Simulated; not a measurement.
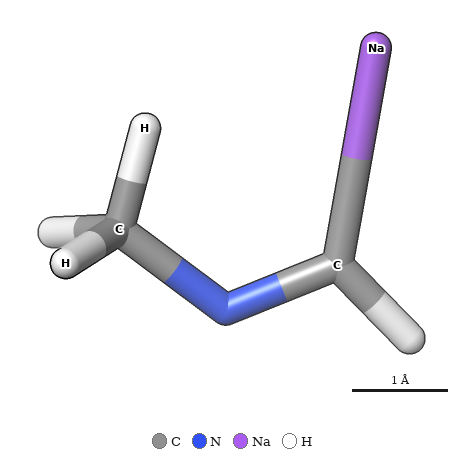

The input geometry (stick view, seen at a tilt). Sticks mark near contacts.

# Single-point calculation, with input and output: C2H4NNa

System: C2H4NNa.
Method: RKS PBE0-D4/def2-TZVPP.

The geometry comes from this level: PBE0-D4/def2-TZVP.

## Input file
```yaml
crystal:
  periodic: [false, false, false]
  atoms:
    - {symbol: C, position_ang: [0.166318, 1.015792, 0.089196]}
    - {symbol: N, position_ang: [-0.023141, -0.161237, 0.880314]}
    - {symbol: C, position_ang: [-0.209147, -1.287246, 0.330945]}
    - {symbol: Na, position_ang: [-0.255998, -1.521006, -2.009854]}
    - {symbol: H, position_ang: [-0.603620, 1.757638, 0.324290]}
    - {symbol: H, position_ang: [1.134311, 1.473280, 0.317476]}
    - {symbol: H, position_ang: [0.129440, 0.816677, -1.007196]}
    - {symbol: H, position_ang: [-0.338164, -2.093899, 1.074829]}
basis:
  gaussian: {orbitals: def2-TZVPP}
hamiltonian: {xc: pbe0, dispersion: d4}
output: {orbitals: {seedname: orbitals}}
```

Launch command:
```bash
dft run in.yaml --threads 2 --pin off --events-out ev --progress --plain --max-ram 4352MiB
```

## What the program printed
```
Functional definition: PBE0
  name "PBE0"
  cite "Adamo & Barone, J. Chem. Phys. 110, 6158 (1999) doi:10.1063/1.478522"
  cite "Perdew, Burke & Ernzerhof, Phys. Rev. Lett. 77, 3865 (1996) doi:10.1103/PhysRevLett.77.3865"
  parent pbe
  parameter a = 0.25
  parameter kappa = 0.804
  parameter beta = 0.06672455060314922
  exchange = (1 - a)*pbe_x(kappa = kappa, mu = beta*pi^2/3) + a*exact_x
  correlation = pbe_c(beta = beta)
1037 factors; their error is unknown
mean field evaluation 1: about -8028.7764 eV, gradient 5.9e1 eV
mean field evaluation 2: about -7978.1276 eV, gradient 1.3e2 eV
mean field evaluation 4: about -8037.5055 eV, gradient 1.3e1 eV
mean field evaluation 8: about -8037.9238 eV, gradient 8.0e-2 eV
mean field evaluation 16: about -8037.9492 eV, gradient 3.1e-5 eV
mean field -8037.94916371 eV, -295.3891834487 hartree, gradient 3.1e-5 eV, S^2 0.000000; 0 other end points of the search recorded, 0 dependent functions left out
reference -8037.94920824 eV, -295.3891850852 hartree; 17, 17 occupied and 164, 164 virtual orbitals, 1037 factors
Total energy: -8038.05865684 eV, -295.3932072471 hartree
```

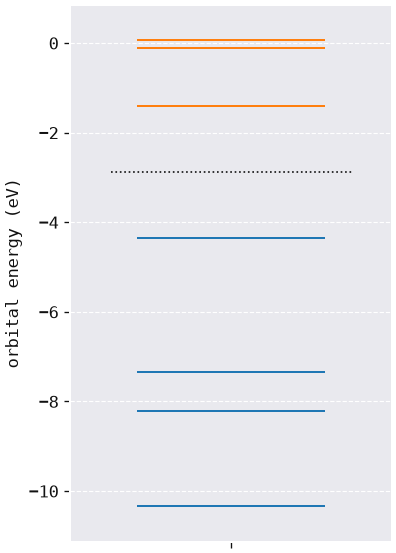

Orbital energies near the frontier; the dotted line parts filled from empty levels, and levels within 0.02 eV of each other stand side by side. Highest filled −4.36 eV, lowest empty −1.40 eV, 2.96 eV apart.

## Results in brief

| quantity | value |
| --- | --- |
| outcome | converged |
| total energy | −8038.0587 eV |
| mean-field energy | −8037.9492 eV |
| dispersion energy | −0.1094 eV |
| SCF solution under orbital rotations | stable |
| HOMO | −4.36 eV |
| LUMO | −1.40 eV |
| hardware | 2 threads of Intel Xeon, 15 GiB of memory available, shared host |
| wall time | 2 s (CPU time 3.6 s) |
| peak memory | 0.33 GiB |
